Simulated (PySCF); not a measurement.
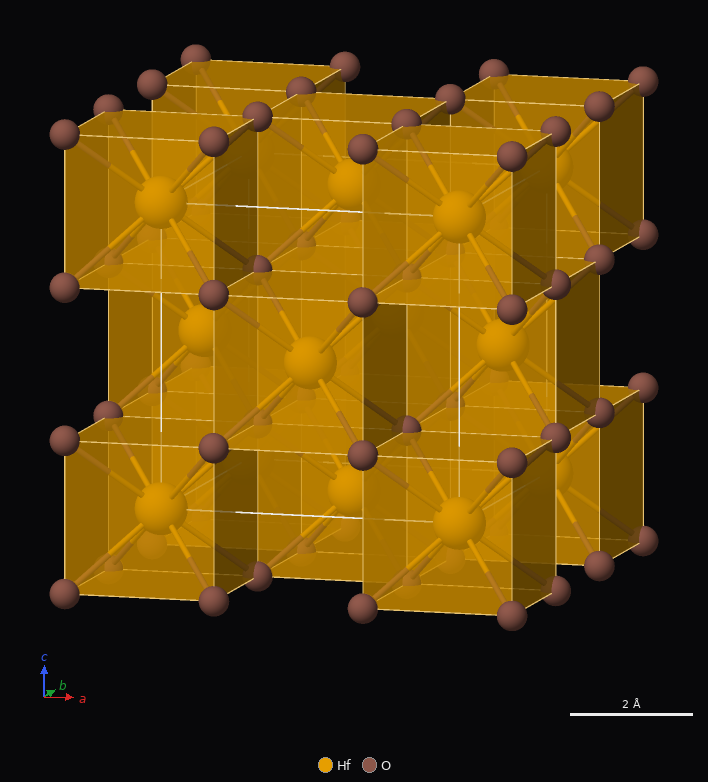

**Figure 1.** The input geometry (polyhedral view of the cell 4 times as large as that of the calculation, set on its symmetry axes, seen slightly off an axis; polyhedra are completed across the faces of the cell).

# Tune calculation, with input and output: HfO$_{2}$

The run: tune calculation of HfO$_{2}$ (Fm-3m, 3 atoms in the cell). Method and program: Kohn-Sham DFT of a periodic cell in Gaussian orbitals, BLYP, DZVP-MOLOPT-SR/GTH-PBE, no spin polarisation (PySCF 2.14.0).

The structure derives from an entry of the Crystallography Open Database. It belongs to a series of runs on one base structure; here: initial guess = 1e.

Input file:
```python
import json
import numpy as np
from pyscf.pbc import gto, scf, dft, df

cell = gto.Cell()
cell.a = '''
  0.0000000000    2.5575000000    2.5575000000
  2.5575000000    0.0000000000    2.5575000000
  2.5575000000    2.5575000000    0.0000000000'''
cell.atom = '''
Hf   0.0000000000    0.0000000000    0.0000000000
O    3.8362500000    3.8362500000    3.8362500000
O    1.2787500000    1.2787500000    1.2787500000'''
cell.unit = 'A'
cell.basis = {'Hf': 'DZVP-MOLOPT-SR-GTH-q12', 'O': 'DZVP-MOLOPT-SR-GTH-q6'}
cell.pseudo = {'Hf': 'GTH-PBE-q12', 'O': 'GTH-PBE-q6'}
cell.ke_cutoff = 200  # hartree
cell.exp_to_discard = 0.02
cell.precision = 1e-08
cell.space_group_symmetry = True
cell.symmorphic = False
cell.max_memory = 26880  # MB
cell.verbose = 4
cell.build()

res = {}
kpts = cell.make_kpts([2, 2, 2], space_group_symmetry=True, time_reversal_symmetry=True)
cell.space_group_symmetry = False  # the mesh holds the operations; no search on the supercells of the integral code
mf = dft.KRKS(cell, kpts, xc='blyp')
mf = mf.multigrid_numint()
mf = mf.smearing(sigma=0.00183747, method='fermi')  # hartree
mf.conv_tol = 1e-07
mf.max_cycle = 100
mf.init_guess = '1e'

mf.kernel()
res.update(converged=bool(mf.converged), e_tot=mf.e_tot, nelec=cell.nelectron, nao=cell.nao, mesh=list(map(int, cell.mesh)), a=cell.lattice_vectors().tolist(), coords=cell.atom_coords().tolist(),
           mo_energy=[np.real(x).tolist() for x in mf.mo_energy], mo_occ=[np.real(x).tolist() for x in mf.mo_occ])
res.update(e_free=mf.e_free, e_zero=mf.e_zero)
res.update(kpts=kpts.kpts_scaled_ibz.tolist(), weights=kpts.weights_ibz.tolist())
res['parts'] = {k: float(np.real(v)) for k, v in mf.scf_summary.items() if np.isscalar(v)}
json.dump(res, open('results.json', 'w'))
if not mf.converged:
    raise SystemExit('SCF not converged')

print('levels (eV)')
for i, kp in enumerate(res['kpts'][:40]):
    print('k %7.4f %7.4f %7.4f  ' % tuple(kp), ' '.join('%.3f' % (x * 27.211386) for x in res['mo_energy'][i][:17]))

mf = mf.to_khf()  # unfold to the whole mesh
kpts = mf.kpts
# Mulliken populations
dm, s = np.asarray(mf.make_rdm1()), np.asarray(mf.get_ovlp())
sites = cell.aoslice_by_atom()[:, 2:]
tot = np.einsum('kij,kji->i', dm, s).real / len(kpts)
res['mulliken'] = [cell.atom_charge(i) - tot[a0:a1].sum() for i, (a0, a1) in enumerate(sites)]
print('Mulliken charges', np.round(res['mulliken'], 5))
res['meta_lowdin'] = mf.mulliken_meta()[1].tolist()
res['done'] = True
json.dump(res, open('results.json', 'w'))
```

Machine: 2 threads of Arm Neoverse N1, 90 GiB of memory available, host not shared.

Launched with:
```bash
OMP_NUM_THREADS=2 python -u run.py > log
```

Output:
```
Discarded 0 diffused primitive functions, 0 contracted functions

PySCF version 2.14.0

[INPUT] verbose = 4
[INPUT] num. atoms = 3
[INPUT] num. electrons = 24
[INPUT] charge = 0
[INPUT] spin (= nelec alpha-beta = 2S) = 0
[INPUT] symmetry False subgroup None
[INPUT] Mole.unit = A
[INPUT] Symbol           X                Y                Z      unit          X                Y                Z       unit  Magmom
[INPUT]  1 Hf     0.000000000000   0.000000000000   0.000000000000 AA    0.000000000000   0.000000000000   0.000000000000 Bohr   0.0
[INPUT]  2 O      3.836250000000   3.836250000000   3.836250000000 AA    7.249461845363   7.249461845363   7.249461845363 Bohr   0.0
[INPUT]  3 O      1.278750000000   1.278750000000   1.278750000000 AA    2.416487281788   2.416487281788   2.416487281788 Bohr   0.0

nuclear repulsion = -67.2333631176921
number of shells = 10
number of NR pGTOs = 186
number of NR cGTOs = 52
basis = {'Hf': 'DZVP-MOLOPT-SR-GTH-q12', 'O': 'DZVP-MOLOPT-SR-GTH-q6'}
ecp = {}
lattice vectors  a1 [0.000000000, 4.832974564, 4.832974564]
                 a2 [4.832974564, 0.000000000, 4.832974564]
                 a3 [4.832974564, 4.832974564, 0.000000000]
dimension = 3
low_dim_ft_type = None
Cell volume = 225.774
exp_to_discard = 0.02
rcut = 33.84147519921869 (nimgs = [7 7 7])
precision = 1e-08
pseudo = {'Hf': 'GTH-PBE-q12', 'O': 'GTH-PBE-q6'}
ke_cutoff = 200
    = [45 45 45] mesh (91125 PWs)
[Cell] Point group symbol:  m-3m
time reversal: False
k-points in IBZ                         weights
  0:  0.000000,  0.000000,  0.000000    1/8
  1:  0.500000,  0.500000,  0.000000    3/8
  2:  0.500000,  0.500000,  0.500000    4/8

******** <class 'pyscf.pbc.scf.smearing.SmearingKsymAdaptedKRKS'> ********
method = SmearingKsymAdaptedKRKS
initial guess = 1e
damping factor = 0
level_shift factor = 0
DIIS = <class 'pyscf.scf.diis.CDIIS'>
diis_start_cycle = 1
diis_space = 8
diis_damp = 0
SCF conv_tol = 1e-07
SCF conv_tol_grad = None
SCF max_cycles = 100
direct_scf = True
direct_scf_tol = 1e-13

******** PBC SCF flags ********
N kpts (BZ) = 8
N kpts (IBZ) = 3
Exchange divergence treatment (exxdiv) = ewald
    madelung (= occupied orbital energy shift) = 0.23716564270111629
    Total energy shift due to Ewald probe charge = -1/2 * Nelec*madelung = -2.84598771241
DF object = <pyscf.pbc.df.fft.FFTDF object>
XC functionals = blyp
small_rho_cutoff = 0
Uniform grid, mesh = [45 45 45]
Set gradient conv threshold to 0.000316228
Initial guess from hcore.
    sigma = 0.00183747  Optimized mu = 0.0759371954939  entropy = -0
nelec by numeric integration = 23.99999999994029
    Total E(T) = -74.470382971746  Free energy = -74.470382971746  E0 = -74.470382971746
init E= -74.470382971746
    sigma = 0.00183747  Optimized mu = 0.844344230925  entropy = 1.34365620009
nelec by numeric integration = 24.00000000000264
    Total E(T) = -65.5888806448  Free energy = -65.591349572758  E0 = -65.590115108779
cycle= 1 E= -65.5888806448  delta_E= 8.88  |g|= 10.7  |ddm|= 37.4
    sigma = 0.00183747  Optimized mu = 0.559291383981  entropy = 0.00110615184045
nelec by numeric integration = 23.999999999986812
    Total E(T) = -63.8130368628327  Free energy = -63.8130388953535  E0 = -63.8130378790931
cycle= 2 E= -63.8130368628327  delta_E= 1.78  |g|= 12.5  |ddm|= 27.8
    sigma = 0.00183747  Optimized mu = 0.537702960388  entropy = -0
nelec by numeric integration = 23.99999999999108
    Total E(T) = -79.4142428485007  Free energy = -79.4142428485007  E0 = -79.4142428485007
cycle= 3 E= -79.4142428485007  delta_E= -15.6  |g|= 4.37  |ddm|= 15.5
    sigma = 0.00183747  Optimized mu = 0.407980134998  entropy = -0
nelec by numeric integration = 23.999999999991765
    Total E(T) = -80.9577984338442  Free energy = -80.9577984338442  E0 = -80.9577984338442
cycle= 4 E= -80.9577984338442  delta_E= -1.54  |g|=  2.5  |ddm|= 4.01
    sigma = 0.00183747  Optimized mu = 0.505952882412  entropy = -0
nelec by numeric integration = 23.999999999982126
    Total E(T) = -81.2451455640213  Free energy = -81.2451455640213  E0 = -81.2451455640213
cycle= 5 E= -81.2451455640213  delta_E= -0.287  |g|= 1.26  |ddm|=  4.7
    sigma = 0.00183747  Optimized mu = 0.50222035216  entropy = 5.78555008836e-14
nelec by numeric integration = 23.999999999981192
    Total E(T) = -81.4525008624035  Free energy = -81.4525008624035  E0 = -81.4525008624035
cycle= 6 E= -81.4525008624035  delta_E= -0.207  |g|= 0.217  |ddm|= 1.58
    sigma = 0.00183747  Optimized mu = 0.520283738624  entropy = 5.23782769205e-14
nelec by numeric integration = 23.999999999981615
    Total E(T) = -81.4592141459042  Free energy = -81.4592141459042  E0 = -81.4592141459042
cycle= 7 E= -81.4592141459042  delta_E= -0.00671  |g|= 0.00241  |ddm|= 0.304
    sigma = 0.00183747  Optimized mu = 0.519344377991  entropy = 7.47547912252e-14
nelec by numeric integration = 23.999999999981583
    Total E(T) = -81.459214760474  Free energy = -81.459214760474  E0 = -81.459214760474
cycle= 8 E= -81.459214760474  delta_E= -6.15e-07  |g|= 8.73e-05  |ddm|= 0.0112
    sigma = 0.00183747  Optimized mu = 0.519357983876  entropy = 7.47550080588e-14
nelec by numeric integration = 23.99999999998166
    Total E(T) = -81.4592147613534  Free energy = -81.4592147613534  E0 = -81.4592147613534
cycle= 9 E= -81.4592147613534  delta_E= -8.79e-10  |g|= 6e-06  |ddm|= 0.000198
    sigma = 0.00183747  Optimized mu = 0.519357138466  entropy = 7.47549859263e-14
```

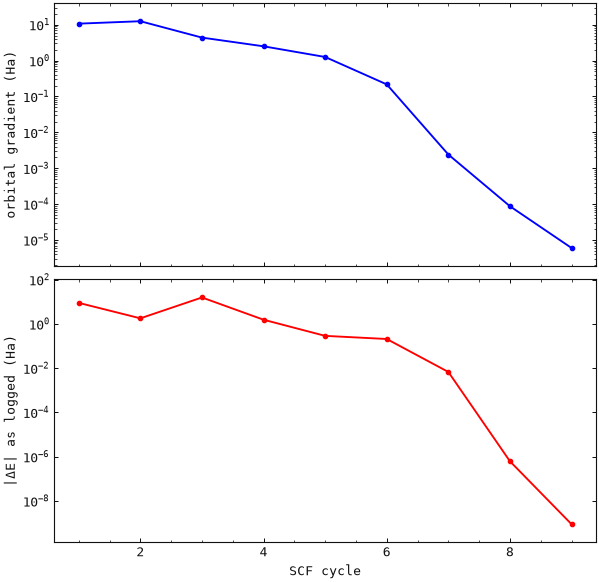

**Figure 2.** Convergence of the self-consistent field: orbital gradient and size of the energy change against the SCF cycle. The residual falls almost steadily, with no more than small rises.

```
nelec by numeric integration = 23.999999999981597
    Total E(T) = -81.4592147613342  Free energy = -81.4592147613342  E0 = -81.4592147613342
Extra cycle  E= -81.4592147613342  delta_E= 1.92e-11  |g|= 1.29e-05  |ddm|= 2.74e-05
converged SCF energy = -81.4592147613342
levels (eV)
k  0.0000  0.0000  0.0000   -47.683 -17.934 -17.934 -17.934 -5.945 -3.143 7.279 7.279 7.279 11.895 11.896 11.896 16.119 16.119 18.435 22.352 22.352
k  0.5000  0.5000  0.0000   -47.667 -18.296 -18.035 -18.035 -4.352 -4.068 6.240 9.079 9.080 10.977 10.977 12.459 16.253 17.576 18.684 20.195 20.195
k  0.5000  0.5000  0.5000   -47.671 -18.278 -17.975 -17.975 -4.837 -3.847 8.291 8.291 9.528 9.820 10.681 10.681 16.772 16.772 18.967 21.389 21.389
Mulliken charges [ 1.57654 -0.78827 -0.78827]
 ** Mulliken pop on meta-lowdin orthogonal AOs **
 ** Mulliken pop  **
pop of  0 Hf 5s           1.98730
pop of  0 Hf 6s           0.45602
pop of  0 Hf 7s           0.00010
pop of  0 Hf 5px          1.99974
pop of  0 Hf 5py          1.99974
pop of  0 Hf 5pz          1.99974
pop of  0 Hf 6px          0.00736
pop of  0 Hf 6py          0.00736
pop of  0 Hf 6pz          0.00736
pop of  0 Hf 5dxy         0.47775
pop of  0 Hf 5dyz         0.47775
pop of  0 Hf 5dz^2        0.17688
pop of  0 Hf 5dxz         0.47775
pop of  0 Hf 5dx2-y2      0.17688
pop of  0 Hf 6dxy         0.00003
pop of  0 Hf 6dyz         0.00003
pop of  0 Hf 6dz^2        0.00002
pop of  0 Hf 6dxz         0.00003
pop of  0 Hf 6dx2-y2      0.00002
pop of  0 Hf 5f-3         0.00228
pop of  0 Hf 5f-2         0.01562
pop of  0 Hf 5f-1         0.00178
pop of  0 Hf 5f+0         0.00302
pop of  0 Hf 5f+1         0.00178
pop of  0 Hf 5f+2         0.00104
pop of  0 Hf 5f+3         0.00228
pop of  1 O 2s            1.76033
pop of  1 O 3s            0.00172
pop of  1 O 2px           1.68943
pop of  1 O 2py           1.68943
pop of  1 O 2pz           1.68943
pop of  1 O 3px           0.00910
pop of  1 O 3py           0.00910
pop of  1 O 3pz           0.00910
pop of  1 O 3dxy          0.00028
pop of  1 O 3dyz          0.00028
pop of  1 O 3dz^2         0.00086
pop of  1 O 3dxz          0.00028
pop of  1 O 3dx2-y2       0.00086
pop of  2 O 2s            1.76033
pop of  2 O 3s            0.00172
pop of  2 O 2px           1.68943
pop of  2 O 2py           1.68943
pop of  2 O 2pz           1.68943
pop of  2 O 3px           0.00910
pop of  2 O 3py           0.00910
pop of  2 O 3pz           0.00910
pop of  2 O 3dxy          0.00028
pop of  2 O 3dyz          0.00028
pop of  2 O 3dz^2         0.00086
pop of  2 O 3dxz          0.00028
pop of  2 O 3dx2-y2       0.00086
 ** Mulliken atomic charges  **
charge of    0Hf =      1.72033
charge of    1O =     -0.86017
charge of    2O =     -0.86017
```

Results in brief:

| quantity | value |
| --- | --- |
| outcome | converged |
| space group (tolerance 0.01 Å) | Fm-3m (225) |
| electrons treated | 24 |
| free energy | −2216.6182 eV |
| total energy | −2216.6182 eV |
| Fermi energy of the self-consistent step | 14.132 eV |
| gap on the k-point mesh | 3.66 eV |
| wall time | 11 min (CPU time 22 min) |
| peak memory | 1.1 GiB |

Remarks:

Points of doubt noted for this run: coarse mesh; density mesh low for hard elements. Spin–orbit coupling is left out, which matters for Hf. The k-point mesh is coarse for a cell of this size, so the results may not be converged.
